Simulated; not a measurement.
# SiGeHO (doublet): correlated methods under varied settings at a displaced geometry (v2)

What do other methods and options give for SiGeHO (doublet) at this geometry, and how long do they take?

Program: an electronic-structure code, Gaussian basis. Level of theory: the settings change from run to run. These are calculated values, not measurements.

20 further runs of the same task are left out: 8 that didn't finish, 12 set aside as unsound or not needed. Runs told in other sessions of the task aren't counted.

## Step 1: The geometry

The geometry is a PBE0/def2-TZVP stationary point (not a proven minimum) with its atoms shifted at random (size 0.100 Å). No spin-orbit coupling is included. The filled d shell of Ge may be among the frozen orbitals whatever the setting's name suggests.

4 atoms, charge 0, spin multiplicity 2.

Atoms are counted from 1 here; the program's logs count them from 0.

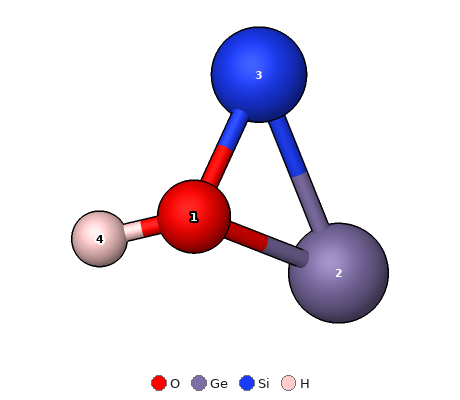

The geometry (oxygen red, germanium purple, silicon blue, hydrogen pink); atoms are numbered from 1 in the order of the file.

## Step 2: BCCD on ROHF/cc-pVDZ

in.yaml reads:

```yaml
crystal:
  periodic: [false, false, false]
  atoms:
    - {symbol: O, position_ang: [0.216538, -1.137081, 0.913502]}
    - {symbol: Ge, position_ang: [-0.050235, 0.065459, -0.793922]}
    - {symbol: Si, position_ang: [0.021741, 0.546024, 1.489457]}
    - {symbol: H, position_ang: [-0.422641, -1.882748, 1.213220]}
basis:
  gaussian: {orbitals: cc-pVDZ}
magnetization: {spin_polarized: false, initial_magnetization: 1}
correlation: {method: bccd, electrons: outside_noble_gas}
output: {forces: true}
```

The run is started by

```
$ dft run in.yaml --threads 1 --pin off --events-out ev --progress --plain --max-ram 2393MiB
```

What it wrote, cut to the lines that bear on the results:

```text
Functional definition: HF
  name "HF"
  cite "Fock, Z. Phys. 61, 126 (1930) doi:10.1007/BF01340294"
  parent pbe
[...]
685 factors; integrals over basis functions are off by at most 1.1e-3 eV
[...]
mean field -66386.53296517 eV, -2439.6600880619 hartree, gradient 2.2e-6 eV, S^2 0.750000; 8 other end points of the search recorded, 0 dependent functions left out
[...]
determinant -66386.53296517 eV, -2439.6600880619 hartree, with singles and doubles -66396.53181521 eV, -2440.0275390233 hartree
determinant -66385.49111407 eV, -2439.6218007401 hartree, with singles and doubles -66395.88493532 eV, -2440.0037666258 hartree
determinant -66384.10389612 eV, -2439.5708214208 hartree, with singles and doubles -66394.16408625 eV, -2439.9405265888 hartree
20 core orbitals not correlated: weight in the atoms' cores, before any rotation towards them, 0.998 or more for the frozen orbitals, at most 0.002 for the correlated occupied ones
reference -66386.53296517 eV, -2439.6600880619 hartree; 8, 7 occupied and 36, 37 virtual orbitals, 685 factors
second order -9.15760224 eV of doubles, -0.03890189 eV of singles
cycle   1  -9.96645216 eV  change    3.2e-2 eV  update   1.5e-2
[...]
cycle  22  -9.97015702 eV  change    6.8e-8 eV  update   4.5e-7
[...]
Total energy: -66396.50312219 eV, -2440.0264845742 hartree
Atom 0 at     0.216538    -1.137081     0.913502 Å, force    -1.472888    -2.930092     0.494311 eV/Å
Atom 1 at    -0.050235     0.065459    -0.793922 Å, force    -0.019315    -0.002315    -0.861357 eV/Å
Atom 2 at     0.021741     0.546024     1.489457 Å, force    -0.103536     1.094410     1.027134 eV/Å
Atom 3 at    -0.422641    -1.882748     1.213220 Å, force     1.595739     1.837996    -0.660088 eV/Å
Dipole moment:    -0.180897    -0.219818     0.081757 e Å
```

Run time: 27 s. Hardware: 1 thread of Arm Neoverse V1, shared host; peak memory 0.27 GiB.

From the report: correlation -9.9702 eV; largest double amplitude 0.06.

## Step 3: HF (ROHF)/cc-pVDZ

in.yaml: that of step 2 with these lines changed.

```diff
@@ -10,3 +10,3 @@
 magnetization: {spin_polarized: false, initial_magnetization: 1}
-correlation: {method: bccd, electrons: outside_noble_gas}
-output: {forces: true}
+hamiltonian: {xc: hf}
+output: {orbitals: {seedname: orbitals}}
```

Launched as before.

What it wrote:

```text
Functional definition: HF
  name "HF"
  cite "Fock, Z. Phys. 61, 126 (1930) doi:10.1007/BF01340294"
  parent pbe
  exchange = exact_x
  correlation = 0
685 factors; integrals over basis functions are off by at most 1.1e-3 eV
mean field evaluation 1: about -66384.8016 eV, gradient 2.7e1 eV
mean field evaluation 2: about -66384.8076 eV, gradient 2.7e1 eV
mean field evaluation 4: about -66386.4636 eV, gradient 2.6e0 eV
mean field evaluation 8: about -66386.5294 eV, gradient 2.1e-1 eV
mean field evaluation 16: about -66386.1726 eV, gradient 1.5e0 eV
mean field evaluation 32: about -66386.3626 eV, gradient 9.9e-1 eV
mean field evaluation 64: about -66386.2445 eV, gradient 3.2e0 eV
mean field evaluation 96: about -66385.4911 eV, gradient 3.4e-2 eV
mean field -66386.53296517 eV, -2439.6600880619 hartree, gradient 5.3e-5 eV, S^2 0.750000; 0 other end points of the search recorded, 0 dependent functions left out
reference -66386.53296517 eV, -2439.6600880619 hartree; 28, 27 occupied and 36, 37 virtual orbitals, 685 factors
Total energy: -66386.53296517 eV, -2439.6600880619 hartree
```

Wall time 2.7 s (1 thread of Arm Neoverse V1, shared host).

## Step 4: BCCD(T) on UHF/cc-pVDZ

in.yaml: that of step 3 with these lines changed.

```diff
@@ -8,5 +8,6 @@
 basis:
-  gaussian: {orbitals: cc-pVDZ}
-magnetization: {spin_polarized: false, initial_magnetization: 1}
-hamiltonian: {xc: hf}
-output: {orbitals: {seedname: orbitals}}
+  gaussian: {orbitals: cc-pVDZ, point_charges: [{charge: -1.00, position_ang: [4.463, 0.528, -0.820]}]}
+magnetization: {spin_polarized: true, initial_magnetization: 1}
+hamiltonian: {pseudopotentials: {relativity: none}}
+correlation: {method: bccd_t, electrons: outside_noble_gas}
+output: {forces: true}
```

Same command.

What it wrote, cut to the lines that bear on the results:

```text
Functional definition: HF
  name "HF"
  cite "Fock, Z. Phys. 61, 126 (1930) doi:10.1007/BF01340294"
  parent pbe
[...]
685 factors; integrals over basis functions are off by at most 1.1e-3 eV
[...]
mean field -66386.61981806 eV, -2439.6632798466 hartree, gradient 2.9e-6 eV, S^2 0.840104; 11 other end points of the search recorded, 0 dependent functions left out
determinant -66386.61981806 eV, -2439.6632798466 hartree, with singles and doubles -66396.54011816 eV, -2440.0278441512 hartree
determinant -66386.05633245 eV, -2439.6425721324 hartree, with singles and doubles -66395.62593138 eV, -2439.9942484067 hartree
determinant -66385.37380697 eV, -2439.6174897836 hartree, with singles and doubles -66394.63966954 eV, -2439.9580039526 hartree
determinant -66384.16727328 eV, -2439.5731504882 hartree, with singles and doubles -66394.36748738 eV, -2439.9480014427 hartree
20 core orbitals not correlated: weight in the atoms' cores, before any rotation towards them, 0.998 or more for the frozen orbitals, at most 0.002 for the correlated occupied ones
reference -66386.61981806 eV, -2439.6632798466 hartree; 8, 7 occupied and 36, 37 virtual orbitals, 685 factors
second order -9.04813514 eV of doubles, -0.00000000 eV of singles
cycle   1  -9.89632399 eV  change    2.4e-2 eV  update   2.2e-2
[...]
cycle  27  -9.89841896 eV  change    3.4e-8 eV  update   1.1e-7
perturbative correction -0.40630826 eV, -0.0149315532 hartree
[...]
Total energy: -66396.92454528 eV, -2440.0419715873 hartree
Atom 0 at     0.216538    -1.137081     0.913502 Å, force    -1.347432    -3.133137     0.424478 eV/Å
Atom 1 at    -0.050235     0.065459    -0.793922 Å, force     0.032029     0.009426    -0.852588 eV/Å
Atom 2 at     0.021741     0.546024     1.489457 Å, force    -0.143937     1.320328     1.090066 eV/Å
Atom 3 at    -0.422641    -1.882748     1.213220 Å, force     1.519393     1.808358    -0.658618 eV/Å
Dipole moment:     0.053948    -0.223623    -0.083849 e Å
```

Run time: 44 s. Hardware: 1 thread of Arm Neoverse V1, shared host; peak memory 0.3 GiB.

From the report: ⟨S²⟩ of the determinant 0.840 (pure doublet: 0.75); correlation -10.3047 eV; largest double amplitude 0.06.

## Step 5: MP2 on ROHF/6-31G

in.yaml reads:

```yaml
crystal:
  periodic: [false, false, false]
  atoms:
    - {symbol: O, position_ang: [0.216538, -1.137081, 0.913502]}
    - {symbol: Ge, position_ang: [-0.050235, 0.065459, -0.793922]}
    - {symbol: Si, position_ang: [0.021741, 0.546024, 1.489457]}
    - {symbol: H, position_ang: [-0.422641, -1.882748, 1.213220]}
basis:
  gaussian: {orbitals: 6-31G}
magnetization: {spin_polarized: false, initial_magnetization: 1}
correlation: {method: mp2, electrons: valence}
scf: {lower_state_search: off}
output: {forces: true}
```

Launched as before.

What it wrote, cut to the lines that bear on the results:

```text
Functional definition: HF
  name "HF"
  cite "Fock, Z. Phys. 61, 126 (1930) doi:10.1007/BF01340294"
  parent pbe
[...]
498 factors; integrals over basis functions are off by at most 2.0e-4 eV
[...]
mean field -66376.31172642 eV, -2439.2844644659 hartree, gradient 2.9e-6 eV, S^2 0.750000; 0 other end points of the search recorded, 0 dependent functions left out
15 core orbitals not correlated: weight in the atoms' cores, before any rotation towards them, 1.000 or more for the frozen orbitals, at most 0.000 for the correlated occupied ones
reference -66376.31172642 eV, -2439.2844644659 hartree; 13, 12 occupied and 25, 26 virtual orbitals, 498 factors
second order -10.00537548 eV of doubles, -0.01612528 eV of singles
[...]
Total energy: -66386.33322718 eV, -2439.6527478260 hartree
Atom 0 at     0.216538    -1.137081     0.913502 Å, force    -1.752527    -3.335632    -0.226816 eV/Å
Atom 1 at    -0.050235     0.065459    -0.793922 Å, force     0.108484    -0.338167    -1.114635 eV/Å
Atom 2 at     0.021741     0.546024     1.489457 Å, force    -0.027572     2.465409     1.935219 eV/Å
Atom 3 at    -0.422641    -1.882748     1.213220 Å, force     1.671615     1.208389    -0.593767 eV/Å
Dipole moment:    -0.221851    -0.171806    -0.037771 e Å
Checks for a lower state left out: starts, cluster_reference, orbital_swaps, neighbouring_geometries, increment
```

It took 2.2 s on 1 thread of Arm Neoverse V1, shared host.

## Step 6: NEVPT2(7,6)/6-31G

in.yaml: that of step 5 with these lines changed.

```diff
@@ -10,4 +10,2 @@
 magnetization: {spin_polarized: false, initial_magnetization: 1}
-correlation: {method: mp2, electrons: valence}
-scf: {lower_state_search: off}
-output: {forces: true}
+correlation: {method: sc_nevpt2, electrons: valence, active_space: {window: {electrons: 7, orbitals: 6}}}
```

Same command.

What it wrote:

```text
Functional definition: HF
  name "HF"
  cite "Fock, Z. Phys. 61, 126 (1930) doi:10.1007/BF01340294"
  parent pbe
  exchange = exact_x
  correlation = 0
498 factors; integrals over basis functions are off by at most 2.0e-4 eV
mean field evaluation 1: about -66374.6463 eV, gradient 2.6e1 eV
mean field evaluation 2: about -66374.7075 eV, gradient 2.7e1 eV
mean field evaluation 4: about -66376.2390 eV, gradient 2.3e0 eV
mean field evaluation 8: about -66376.2951 eV, gradient 4.4e-1 eV
mean field evaluation 16: about -66376.3117 eV, gradient 2.2e-5 eV
mean field evaluation 32: about -66376.2693 eV, gradient 6.5e-1 eV
mean field -66376.31172642 eV, -2439.2844644659 hartree, gradient 2.9e-6 eV, S^2 0.750000; 6 other end points of the search recorded, 0 dependent functions left out
reference -66376.31172642 eV, -2439.2844644659 hartree; 28, 27 occupied and 25, 26 virtual orbitals, 498 factors
state -66377.37202370 eV, -2439.3234296722 hartree
state -66377.37202370 eV, -2439.3234296722 hartree; corrected -66386.48536451 eV, -2439.6583387697 hartree
Total energy: -66386.48536451 eV, -2439.6583387697 hartree
```

Run time: 4.1 s. Hardware: 1 thread of Arm Neoverse V1, shared host.

From the report: 300 determinants; active occupations 1.99, 1.97, 1.93, 0.98, 0.08, 0.05.

(Continued in part 2 of 2.)
